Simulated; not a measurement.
Run report: C₂H₆AlNO, molecular dynamics (part 1 of 2)

C₂H₆AlNO, computed with RKS PBE-d3bj/6-31G*.

The geometry comes from this level: PBE0-D4/def2-TZVP. Figures and captions count atoms from 1; the log counts them from 0 in places.

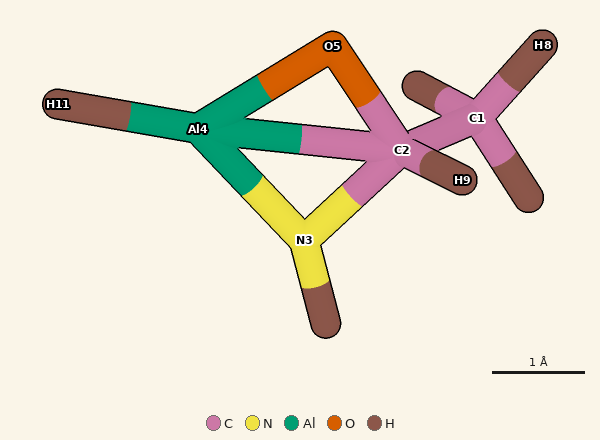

The starting structure (stick view, seen at a tilt; atoms are numbered from 1 in the order of the input). Sticks mark near contacts.

Key numbers

```csv
quantity,value
outcome,finished
mean temperature over the second half,487 K
trajectory,"30 steps, 30 fs"
ensemble,nve
temperature in the input,1000 K
time step,1 fs
potential energy (last step),−12295.3281 eV
mean-field energy (last step),−12295.1129 eV
dispersion energy (last step),−0.2152 eV
SCF solution under orbital rotations (last step),stable
largest force (length of the vector) (last step),2.390 eV/Å
dipole moment (last step),2.16 D
hardware,"4 threads of Intel Xeon, 15 GiB of memory available, shared host"
wall time,21 s (CPU time 75 s)
peak memory,0.47 GiB
```

Remarks

So short a trajectory is not equilibrated.

Input
```yaml
crystal:
  periodic: [false, false, false]
  atoms:
    - {symbol: C, position_ang: [-0.579227, 1.023924, -0.864867]}
    - {symbol: C, position_ang: [0.488472, 0.214200, -0.170454]}
    - {symbol: N, position_ang: [0.203813, -1.225999, -0.098797]}
    - {symbol: Al, position_ang: [0.256650, -1.078560, 1.650629]}
    - {symbol: O, position_ang: [0.580444, 0.563980, 1.213170]}
    - {symbol: H, position_ang: [-0.653224, 0.740756, -1.918534]}
    - {symbol: H, position_ang: [-1.545784, 0.851112, -0.385663]}
    - {symbol: H, position_ang: [-0.339880, 2.087901, -0.808161]}
    - {symbol: H, position_ang: [1.465022, 0.403254, -0.641472]}
    - {symbol: H, position_ang: [0.059453, -1.747699, -0.942576]}
    - {symbol: H, position_ang: [0.129658, -1.889869, 2.987226]}
basis:
  gaussian: {orbitals: "6-31G*"}
hamiltonian: {xc: {name: PBE}, dispersion: d3bj}
md: {timestep: 1 fs, n_steps: 30, ensemble: nve, temperature: 1000, initial_velocities: maxwell_boltzmann, seed: 886}
```

Command:
```bash
dft run in.yaml --threads 4 --pin off --events-out ev --progress --plain --max-ram 10444MiB
```

Output
```
Functional definition: PBE
  name "PBE"
  cite "Perdew, Burke & Ernzerhof, Phys. Rev. Lett. 77, 3865 (1996) doi:10.1103/PhysRevLett.77.3865"
  parent pbe
  parameter kappa = 0.804
  parameter beta = 0.06672455060314922
  exchange = pbe_x(kappa = kappa, mu = beta*pi^2/3)
  correlation = pbe_c(beta = beta)
1117 factors; their error is unknown
mean field evaluation 1: about -12281.2126 eV, gradient 8.2e1 eV
mean field evaluation 2: about -12176.9319 eV, gradient 1.9e2 eV
mean field evaluation 4: about -12294.9040 eV, gradient 1.8e1 eV
mean field evaluation 8: about -12295.6180 eV, gradient 2.6e-1 eV
mean field evaluation 16: about -12295.5556 eV, gradient 3.2e-3 eV
mean field -12295.55559936 eV, -451.8533340495 hartree, gradient 3.0e-5 eV, S^2 0.000000; 0 other end points of the search recorded, 0 dependent functions left out
the calculation of the forces begins
reference -12295.55564052 eV, -451.8533355621 hartree; 23, 23 occupied and 68, 68 virtual orbitals, 1117 factors
md step     0: t =     0.00 fs  T =  1000.0 K  F+E_penalty+E_count = -12295.77374150 eV  E_kin = 1.163340 eV  conserved = -12294.61040151 eV  (29 SCF iters)
these checks for a lower state are left out or cut short: starts, cluster_reference, orbital_swaps, neighbouring_geometries, increment
1117 factors; their error is unknown
mean field -12295.50169839 eV, -451.8513532255 hartree, gradient 1.3e-5 eV, S^2 0.000000; 0 other end points of the search recorded, 0 dependent functions left out
the calculation of the forces begins
reference -12295.50173957 eV, -451.8513547389 hartree; 23, 23 occupied and 68, 68 virtual orbitals, 1117 factors
md step     1: t =     1.00 fs  T =   954.9 K  F+E_penalty+E_count = -12295.71951584 eV  E_kin = 1.110840 eV  conserved = -12294.60867574 eV  (32 SCF iters, 3 dispersion substeps)
[... from here on the SCF iterations and repeated set-up lines of each step are left out, up to the last step ...]
md step     2: t =     2.00 fs  T =   798.5 K  F+E_penalty+E_count = -12295.53162014 eV  E_kin = 0.928945 eV  conserved = -12294.60267485 eV  (31 SCF iters, 3 dispersion substeps)
md step     3: t =     3.00 fs  T =   603.9 K  F+E_penalty+E_count = -12295.29979202 eV  E_kin = 0.702579 eV  conserved = -12294.59721310 eV  (31 SCF iters, 3 dispersion substeps)
md step     4: t =     4.00 fs  T =   442.5 K  F+E_penalty+E_count = -12295.10938321 eV  E_kin = 0.514804 eV  conserved = -12294.59457919 eV  (32 SCF iters, 3 dispersion substeps)
md step     5: t =     5.00 fs  T =   349.8 K  F+E_penalty+E_count = -12295.00211489 eV  E_kin = 0.406910 eV  conserved = -12294.59520513 eV  (32 SCF iters, 3 dispersion substeps)
md step     6: t =     6.00 fs  T =   319.3 K  F+E_penalty+E_count = -12294.96920208 eV  E_kin = 0.371404 eV  conserved = -12294.59779840 eV  (33 SCF iters, 3 dispersion substeps)
md step     7: t =     7.00 fs  T =   322.5 K  F+E_penalty+E_count = -12294.97433472 eV  E_kin = 0.375164 eV  conserved = -12294.59917071 eV  (32 SCF iters, 3 dispersion substeps)
md step     8: t =     8.00 fs  T =   348.8 K  F+E_penalty+E_count = -12295.00269473 eV  E_kin = 0.405737 eV  conserved = -12294.59695742 eV  (32 SCF iters, 3 dispersion substeps)
md step     9: t =     9.00 fs  T =   425.6 K  F+E_penalty+E_count = -12295.08979862 eV  E_kin = 0.495127 eV  conserved = -12294.59467206 eV  (33 SCF iters, 3 dispersion substeps)
md step    10: t =    10.00 fs  T =   572.5 K  F+E_penalty+E_count = -12295.26477781 eV  E_kin = 0.666021 eV  conserved = -12294.59875699 eV  (32 SCF iters, 3 dispersion substeps)
md step    11: t =    11.00 fs  T =   737.4 K  F+E_penalty+E_count = -12295.46431657 eV  E_kin = 0.857833 eV  conserved = -12294.60648354 eV  (32 SCF iters, 3 dispersion substeps)
md step    12: t =    12.00 fs  T =   830.5 K  F+E_penalty+E_count = -12295.57523195 eV  E_kin = 0.966208 eV  conserved = -12294.60902352 eV  (32 SCF iters, 3 dispersion substeps)
md step    13: t =    13.00 fs  T =   816.5 K  F+E_penalty+E_count = -12295.55561212 eV  E_kin = 0.949867 eV  conserved = -12294.60574471 eV  (32 SCF iters, 3 dispersion substeps)
md step    14: t =    14.00 fs  T =   729.9 K  F+E_penalty+E_count = -12295.45039529 eV  E_kin = 0.849147 eV  conserved = -12294.60124866 eV  (32 SCF iters, 3 dispersion substeps)
md step    15: t =    15.00 fs  T =   626.9 K  F+E_penalty+E_count = -12295.32754714 eV  E_kin = 0.729275 eV  conserved = -12294.59827214 eV  (31 SCF iters, 3 dispersion substeps)
md step    16: t =    16.00 fs  T =   546.9 K  F+E_penalty+E_count = -12295.23371329 eV  E_kin = 0.636256 eV  conserved = -12294.59745721 eV  (31 SCF iters, 3 dispersion substeps)
md step    17: t =    17.00 fs  T =   500.5 K  F+E_penalty+E_count = -12295.18123725 eV  E_kin = 0.582227 eV  conserved = -12294.59900999 eV  (32 SCF iters, 3 dispersion substeps)
md step    18: t =    18.00 fs  T =   467.8 K  F+E_penalty+E_count = -12295.14628282 eV  E_kin = 0.544215 eV  conserved = -12294.60206758 eV  (51 SCF iters, 3 dispersion substeps)
md step    19: t =    19.00 fs  T =   414.8 K  F+E_penalty+E_count = -12295.08611119 eV  E_kin = 0.482523 eV  conserved = -12294.60358867 eV  (31 SCF iters, 3 dispersion substeps)
md step    20: t =    20.00 fs  T =   331.2 K  F+E_penalty+E_count = -12294.98598634 eV  E_kin = 0.385328 eV  conserved = -12294.60065820 eV  (32 SCF iters, 3 dispersion substeps)
md step    21: t =    21.00 fs  T =   266.7 K  F+E_penalty+E_count = -12294.90334082 eV  E_kin = 0.310233 eV  conserved = -12294.59310819 eV  (32 SCF iters, 3 dispersion substeps)
md step    22: t =    22.00 fs  T =   305.4 K  F+E_penalty+E_count = -12294.94844573 eV  E_kin = 0.355277 eV  conserved = -12294.59316898 eV  (32 SCF iters, 3 dispersion substeps)
md step    23: t =    23.00 fs  T =   437.4 K  F+E_penalty+E_count = -12295.11311621 eV  E_kin = 0.508829 eV  conserved = -12294.60428725 eV  (32 SCF iters, 3 dispersion substeps)
md step    24: t =    24.00 fs  T =   543.2 K  F+E_penalty+E_count = -12295.24059694 eV  E_kin = 0.631981 eV  conserved = -12294.60861588 eV  (32 SCF iters, 3 dispersion substeps)
md step    25: t =    25.00 fs  T =   560.5 K  F+E_penalty+E_count = -12295.25630777 eV  E_kin = 0.652048 eV  conserved = -12294.60426027 eV  (32 SCF iters, 3 dispersion substeps)
md step    26: t =    26.00 fs  T =   530.1 K  F+E_penalty+E_count = -12295.21569347 eV  E_kin = 0.616721 eV  conserved = -12294.59897224 eV  (32 SCF iters, 3 dispersion substeps)
md step    27: t =    27.00 fs  T =   515.7 K  F+E_penalty+E_count = -12295.19723119 eV  E_kin = 0.599938 eV  conserved = -12294.59729361 eV  (31 SCF iters, 3 dispersion substeps)
md step    28: t =    28.00 fs  T =   541.2 K  F+E_penalty+E_count = -12295.22872509 eV  E_kin = 0.629557 eV  conserved = -12294.59916856 eV  (31 SCF iters, 3 dispersion substeps)
md step    29: t =    29.00 fs  T =   587.4 K  F+E_penalty+E_count = -12295.28497845 eV  E_kin = 0.683314 eV  conserved = -12294.60166416 eV  (31 SCF iters, 3 dispersion substeps)
these checks for a lower state are left out or cut short: starts, cluster_reference, orbital_swaps, neighbouring_geometries, increment
1117 factors; their error is unknown
mean field evaluation 256: about -12295.1128 eV, gradient 1.4e-5 eV
mean field -12295.11283896 eV, -451.8370629048 hartree, gradient 1.4e-5 eV, S^2 0.000000; 0 other end points of the search recorded, 0 dependent functions left out
the calculation of the forces begins
reference -12295.11288046 eV, -451.8370644302 hartree; 23, 23 occupied and 68, 68 virtual orbitals, 1117 factors
1117 factors; their error is unknown
mean field -12295.11283896 eV, -451.8370629048 hartree, gradient 1.4e-5 eV, S^2 0.000000; 1 other end points of the search recorded, 0 dependent functions left out
the calculation of the forces begins
reference -12295.11288046 eV, -451.8370644302 hartree; 23, 23 occupied and 68, 68 virtual orbitals, 1117 factors
md step    30: t =    30.00 fs  T =   622.3 K  F+E_penalty+E_count = -12295.32801078 eV  E_kin = 0.723933 eV  conserved = -12294.60407756 eV  (50 SCF iters, 3 dispersion substeps)
```

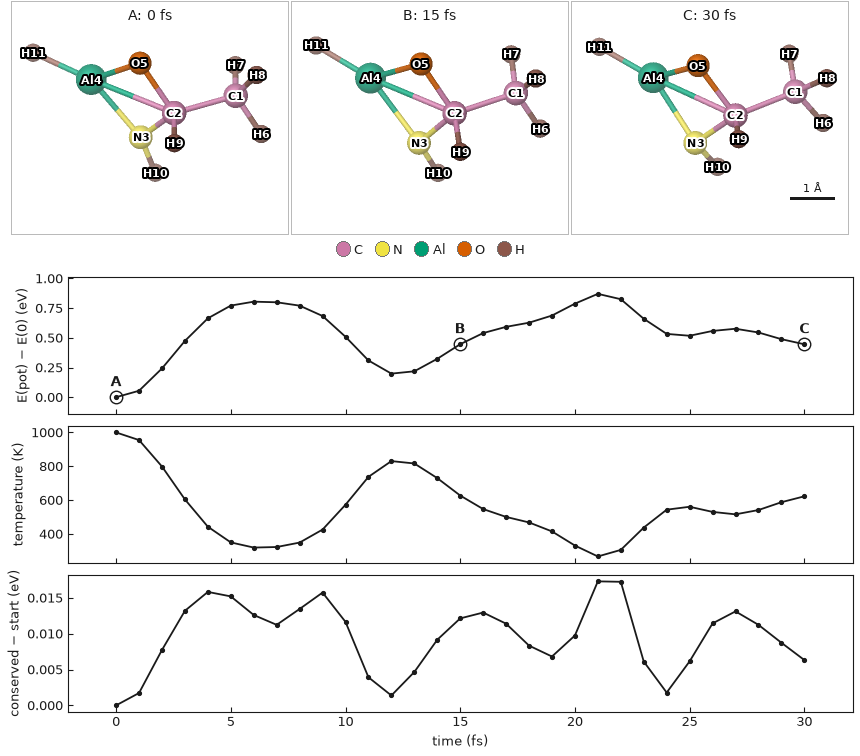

Frames of the molecular dynamics (ball-and-stick, seen at a tilt) above the curves, on which the letters mark them. The trajectory kept here has 31 frames over 30 fs. The temperature starts at 1000 K, ranges from 267 to 1000 K and averages 487 K over the second half. The potential energy ends 0.446 eV above its first value. The conserved quantity stays within 0.017 eV. After an unweighted best fit of the last frame on the first, the root-mean-square displacement is 0.22 Å.

```
Total energy: -12295.32805228 eV, -451.8449718488 hartree
Atom 0 at    -0.679098     1.030025    -0.791881 Å, force     1.065268     0.428864    -1.578717 eV/Å
Atom 1 at     0.527800     0.229362    -0.236181 Å, force     1.310640     0.456565     1.286164 eV/Å
Atom 2 at     0.389019    -1.289346    -0.105113 Å, force    -0.680106     0.851072    -2.127779 eV/Å
Atom 3 at     0.158646    -1.065366     1.648685 Å, force     0.396203     0.572565    -0.217752 eV/Å
Atom 4 at     0.680380     0.547916     1.197920 Å, force    -0.354220     0.637786    -0.022398 eV/Å
Atom 5 at    -1.070084     0.688799    -1.769637 Å, force     0.084253    -0.557254     0.135183 eV/Å
Atom 6 at    -1.465832     1.035567    -0.080639 Å, force    -1.156383    -0.298067     1.032218 eV/Å
Atom 7 at    -0.500258     2.115414    -1.030526 Å, force     0.584331    -0.571380     0.567939 eV/Å
Atom 8 at     1.549654     0.631945    -0.643514 Å, force    -1.479066    -1.105358    -0.100957 eV/Å
Atom 9 at    -0.149650    -1.718533    -0.877996 Å, force     0.373871     0.029656     0.345674 eV/Å
Atom 10 at    -0.063661    -1.779049     2.988479 Å, force    -0.144790    -0.444448     0.680425 eV/Å
Dipole moment:    -0.343448    -0.227171    -0.181964 e Å
```

Trajectory as extended XYZ (Å, eV, eV/Å), 31 frames, from step=0 to step=30
```
11
Properties=species:S:1:pos:R:3:forces:R:3 step=0 time_fs=0.0 energy=-12295.77374 temperature=1000.0
C    -0.5792    1.0239   -0.8649   -0.0311   0.0214  -0.0317
C     0.4885    0.2142   -0.1705   -0.0071  -0.0507  -0.1206
N     0.2038   -1.2260   -0.0988    0.0032  -0.1983  -0.2550
Al    0.2566   -1.0786    1.6506   -0.1537  -0.6582   0.7271
O     0.5804    0.5640    1.2132    0.2414   1.0566   0.3302
H    -0.6532    0.7408   -1.9185   -0.0385  -0.0743  -0.3601
H    -1.5458    0.8511   -0.3857   -0.3137  -0.0609   0.1590
H    -0.3399    2.0879   -0.8082    0.0676   0.3595   0.0080
H     1.4650    0.4033   -0.6415    0.3389   0.0583  -0.1667
H     0.0595   -1.7477   -0.9426   -0.0909  -0.3205  -0.5219
H     0.1297   -1.8899    2.9872   -0.0161  -0.1329   0.2318
11
Properties=species:S:1:pos:R:3:forces:R:3 step=1 time_fs=1.0 energy=-12295.71952 temperature=954.9
C    -0.5703    1.0272   -0.8565   -1.5689  -0.4411  -0.1256
C     0.4722    0.2010   -0.1729    1.5909   0.9075  -0.1050
N     0.2148   -1.2227   -0.0974   -0.1975  -0.7296  -1.0591
Al    0.2523   -1.0814    1.6505   -0.1256  -0.4585   1.1123
O     0.5869    0.5693    1.2037   -0.0665   0.6653   0.7771
H    -0.6644    0.7314   -1.9126   -0.0760  -0.0711  -0.1548
H    -1.5655    0.8497   -0.3509    0.6129   0.1072  -0.3740
H    -0.3724    2.0949   -0.8394    0.3208   0.4754   0.1819
H     1.4919    0.4449   -0.5984   -0.4673  -0.3212  -0.2045
H     0.0573   -1.7285   -0.9632   -0.0421  -0.1291   0.0183
H     0.1168   -1.8840    3.0185    0.0193  -0.0047  -0.0666
11
Properties=species:S:1:pos:R:3:forces:R:3 step=2 time_fs=2.0 energy=-12295.53162 temperature=798.5
C    -0.5627    1.0301   -0.8482   -2.6685  -0.5943  -0.4015
C     0.4572    0.1885   -0.1755    2.9450   1.8470   0.0110
N     0.2256   -1.2198   -0.0966   -0.4082  -1.2372  -1.7870
Al    0.2480   -1.0844    1.6508   -0.1038  -0.2534   1.4393
O     0.5934    0.5751    1.1946   -0.3504   0.2813   1.1966
H    -0.6763    0.7214   -1.9082   -0.0944  -0.0422   0.0893
H    -1.5794    0.8494   -0.3197    1.1765   0.2134  -0.7260
H    -0.4018    2.1065   -0.8689    0.5012   0.3391   0.3311
H     1.5142    0.4835   -0.5572   -1.0708  -0.6741  -0.3489
H     0.0547   -1.7106   -0.9837    0.0176   0.0210   0.5305
H     0.1041   -1.8783    3.0491    0.0557   0.0994  -0.3344
11
Properties=species:S:1:pos:R:3:forces:R:3 step=3 time_fs=3.0 energy=-12295.29979 temperature=603.9
C    -0.5572    1.0325   -0.8402   -3.3309  -0.4749  -0.7729
C     0.4445    0.1775   -0.1780    3.9256   2.6697   0.1846
N     0.2361   -1.2178   -0.0971   -0.5830  -1.6022  -2.2171
Al    0.2436   -1.0874    1.6516   -0.0838  -0.0413   1.6583
O     0.5996    0.5810    1.1863   -0.5985  -0.0795   1.5768
H    -0.6891    0.7109   -1.9029   -0.0970  -0.0025   0.2890
H    -1.5821    0.8511   -0.2954    1.3787   0.2606  -0.8851
H    -0.4264    2.1213   -0.8953    0.6273   0.0022   0.4616
H     1.5263    0.5156   -0.5194   -1.3780  -0.9422  -0.5723
H     0.0523   -1.6925   -0.9990    0.0506   0.0406   0.8228
H     0.0919   -1.8715    3.0766    0.0890   0.1694  -0.5458
11
Properties=species:S:1:pos:R:3:forces:R:3 step=4 time_fs=4.0 energy=-12295.10938 temperature=442.5
C    -0.5544    1.0346   -0.8329   -3.5980  -0.2333  -1.1489
C     0.4350    0.1686   -0.1804    4.5275   3.3187   0.3520
N     0.2463   -1.2170   -0.0992   -0.6931  -1.7724  -2.2501
Al    0.2392   -1.0905    1.6530   -0.0605   0.1738   1.7392
O     0.6055    0.5868    1.1789   -0.8069  -0.4047   1.9118
H    -0.7028    0.7005   -1.8948   -0.0929   0.0335   0.3891
H    -1.5715    0.8553   -0.2796    1.2617   0.2595  -0.8654
H    -0.4450    2.1361   -0.9172    0.7195  -0.3843   0.5692
H     1.5253    0.5388   -0.4870   -1.4073  -1.1066  -0.8248
H     0.0504   -1.6739   -1.0066    0.0341  -0.0873   0.8157
H     0.0806   -1.8632    3.0988    0.1158   0.2032  -0.6880
11
Properties=species:S:1:pos:R:3:forces:R:3 step=5 time_fs=5.0 energy=-12295.00211 temperature=349.8
C    -0.5545    1.0364   -0.8265   -3.4642  -0.0118  -1.4851
C     0.4292    0.1624   -0.1826    4.7571   3.7523   0.4776
N     0.2559   -1.2173   -0.1028   -0.7252  -1.7388  -1.8850
Al    0.2347   -1.0935    1.6550   -0.0286   0.3871   1.6721
O     0.6108    0.5925    1.1727   -0.9733  -0.6866   2.1947
H    -0.7174    0.6903   -1.8830   -0.0916   0.0546   0.3666
H    -1.5489    0.8620   -0.2721    0.8356   0.2141  -0.6639
H    -0.4567    2.1472   -0.9337    0.7842  -0.6768   0.6402
H     1.5107    0.5513   -0.4626   -1.1867  -1.1604  -1.0754
H     0.0488   -1.6562   -1.0062   -0.0408  -0.3364   0.5153
H     0.0704   -1.8529    3.1144    0.1335   0.2028  -0.7570
11
Properties=species:S:1:pos:R:3:forces:R:3 step=6 time_fs=6.0 energy=-12294.96920 temperature=319.3
C    -0.5574    1.0383   -0.8212   -2.9021   0.1124  -1.7854
C     0.4271    0.1593   -0.1843    4.5787   3.9239   0.5640
N     0.2651   -1.2188   -0.1077   -0.6859  -1.5370  -1.2254
Al    0.2303   -1.0964    1.6577    0.0162   0.5950   1.4634
O     0.6156    0.5977    1.1679   -1.0923  -0.9222   2.4103
H    -0.7329    0.6807   -1.8677   -0.0995   0.0545   0.2260
H    -1.5183    0.8707   -0.2710    0.0988   0.1240  -0.2665
H    -0.4609    2.1519   -0.9441    0.8184  -0.7939   0.6616
H     1.4848    0.5527   -0.4484   -0.7088  -1.0869  -1.3145
H     0.0468   -1.6418   -1.0010   -0.1633  -0.6413   0.0191
H     0.0615   -1.8406    3.1228    0.1399   0.1716  -0.7526
11
Properties=species:S:1:pos:R:3:forces:R:3 step=7 time_fs=7.0 energy=-12294.97434 temperature=322.5
C    -0.5625    1.0402   -0.8174   -1.9773   0.1039  -2.0458
C     0.4288    0.1592   -0.1856    3.9339   3.7884   0.6449
N     0.2738   -1.2214   -0.1134   -0.6148  -1.2611  -0.5036
Al    0.2258   -1.0991    1.6608    0.0754   0.7962   1.1320
O     0.6198    0.6023    1.1644   -1.1529  -1.1128   2.5295
H    -0.7494    0.6716   -1.8503   -0.1184   0.0339  -0.0031
H    -1.4867    0.8807   -0.2724   -0.8582   0.0021   0.2931
H    -0.4572    2.1490   -0.9481    0.8189  -0.7109   0.6280
H     1.4521    0.5437   -0.4468    0.0490  -0.8621  -1.5425
H     0.0433   -1.6334   -0.9956   -0.2887  -0.8903  -0.4568
H     0.0539   -1.8267    3.1240    0.1330   0.1128  -0.6756
11
Properties=species:S:1:pos:R:3:forces:R:3 step=8 time_fs=8.0 energy=-12295.00269 temperature=348.8
C    -0.5693    1.0422   -0.8153   -1.0035  -0.0756  -2.1568
C     0.4336    0.1622   -0.1864    2.8623   3.3536   0.7562
N     0.2820   -1.2249   -0.1195   -0.5812  -1.0372  -0.0118
Al    0.2214   -1.1015    1.6643    0.1469   0.9895   0.7032
O     0.6232    0.6063    1.1625   -1.1408  -1.2627   2.5138
H    -0.7669    0.6628   -1.8328   -0.1437   0.0038  -0.2669
H    -1.4633    0.8906   -0.2710   -1.7114  -0.0997   0.8373
H    -0.4458    2.1392   -0.9461    0.7864  -0.4440   0.5424
H     1.4199    0.5265   -0.4600    1.0163  -0.5009  -1.7480
H     0.0370   -1.6336   -0.9945   -0.3439  -0.9559  -0.6411
H     0.0476   -1.8118    3.1187    0.1127   0.0293  -0.5284
```
